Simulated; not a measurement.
# TiBr₂: crystal structure

TiBr₂, trigonal, space group P3̄m1 (No. 164); a = 3.529 Å and c = 6.835 Å. The picture shows the structure after relaxing cell and atoms with r²SCAN.

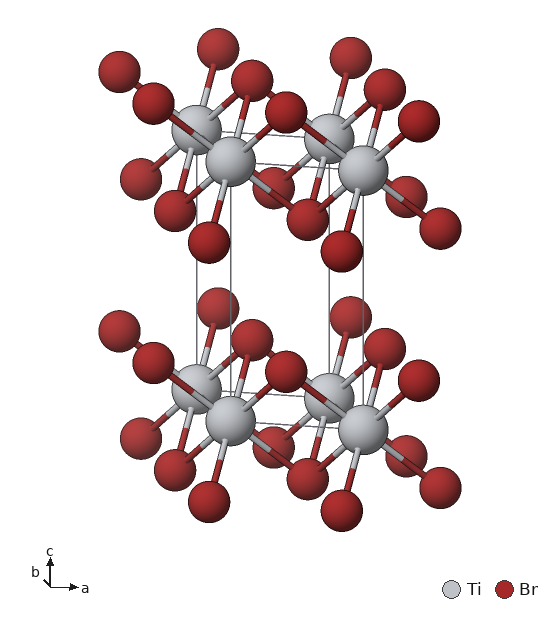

Thin lines mark the conventional cell. Atoms beyond the cell are drawn where they complete the neighbours of those inside.

**How many Br atoms surround each Ti, and how are they arranged?** Six Br, at the corners of an octahedron, 2.62 Å away.

**And seen from Br: to which atoms is it bound?** To three Ti.

**Which formula do these two numbers give?** Each Ti has 6 bonds to Br and each Br has 3 to Ti, so there are 6/3 = 2 Br for each Ti: TiBr₂.

Whether TiBr₂ takes this structure at room conditions isn't tested here.

Cost of the run (cell relaxation, r2SCAN, TiBr2, 3 atoms, k-mesh 12×12×6, cutoff 500 eV): 2.1 min of wall time on 4 threads of Intel Xeon at 2.50GHz (Skylake/Cascade Lake), shared host.
